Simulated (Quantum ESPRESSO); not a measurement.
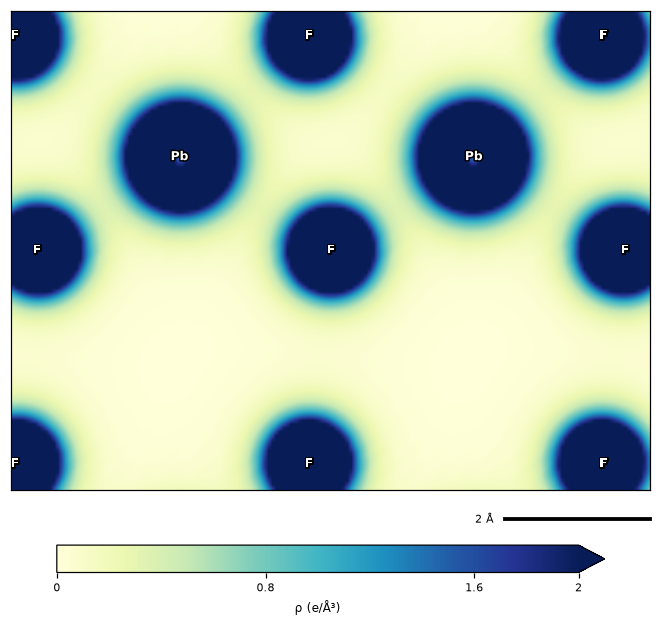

Figure. PbF$_{2}$. Valence pseudo-density on the (101) plane of the conventional cell.

Space group P1; not relaxed (largest force 1.3 eV/Å); computed pressure about 11 GPa in this cell.

Level of theory: Quantum ESPRESSO, Kohn-Sham DFT of a periodic cell, PBE, SSSP 1.3 efficiency PBE.

The density is the valence pseudo-density of a pseudopotential calculation; it isn't the true density close to the nuclei.

Input file:

```
&CONTROL
  calculation = 'scf'
  prefix = 'pwscf'
  outdir = './tmp'
  pseudo_dir = './pseudo'
  tprnfor = .true.
  tstress = .true.
  disk_io = 'low'
/
&SYSTEM
  ibrav = 0
  nat = 3
  ntyp = 2
  ecutwfc = 55
  ecutrho = 440
  nbnd = 21
  occupations = 'smearing'
  smearing = 'fd'
  degauss = 0.00367493
/
&ELECTRONS
  conv_thr = 6d-10
  electron_maxstep = 120
  mixing_beta = 0.5
/
ATOMIC_SPECIES
Pb   207.2000 Pb.pbe-dn-kjpaw_psl.0.2.2.UPF
F     18.9984 f_pbe_v1.4.uspp.F.UPF
CELL_PARAMETERS angstrom
  -0.0708667600    2.8556593400    2.9854348200
   2.9288281800    0.0072509700    2.9073170900
   2.9353780500    2.7840914700    0.0007011000
ATOMIC_POSITIONS crystal
Pb     0.0026955600    0.0407946300    0.9615565400
F      0.2367974900    0.2433720900    0.2307519600
F      0.7605069500    0.7158332700    0.8076915000
K_POINTS automatic
8 8 8 0 0 0
```

Run with:

```sh
OMP_NUM_THREADS=1 pw.x -in pw.in > pw.out
OMP_NUM_THREADS=1 pp.x -in pp_density.in > pp_density.out
OMP_NUM_THREADS=1 pp.x -in pp_potential.in > pp_potential.out
```

Below, planes, directions and counts refer to the conventional cell (a = 4.02 Å, b = 4.05 Å, c = 4.13 Å, α = 117.60°, β = 92.58°, γ = 118.45°).

**Interpret the plot.**

The section cuts through Pb and F sites. Pb–F (2.35 Å): the density is about 0.39 e/Å³ at the midpoint. Pb–F (2.44 Å): ρ is about 0.33 e/Å³ halfway. Between the atoms the lowest density in this plane is 0.004 e/Å³.

**Does the calculation make it a metal, or give it a gap?**

It is gapped, with a Kohn–Sham gap of 3.9 eV on the k-point mesh (the band edges may lie off the mesh, which would make the gap smaller).

Time and hardware: the PBE single point behind this (3 atoms in its input) needed 5.5 min of wall time on one thread of Intel Xeon Platinum 8259CL (Skylake/Cascade Lake). The host was shared, so the time is rough. The version of Quantum ESPRESSO was 7.5.
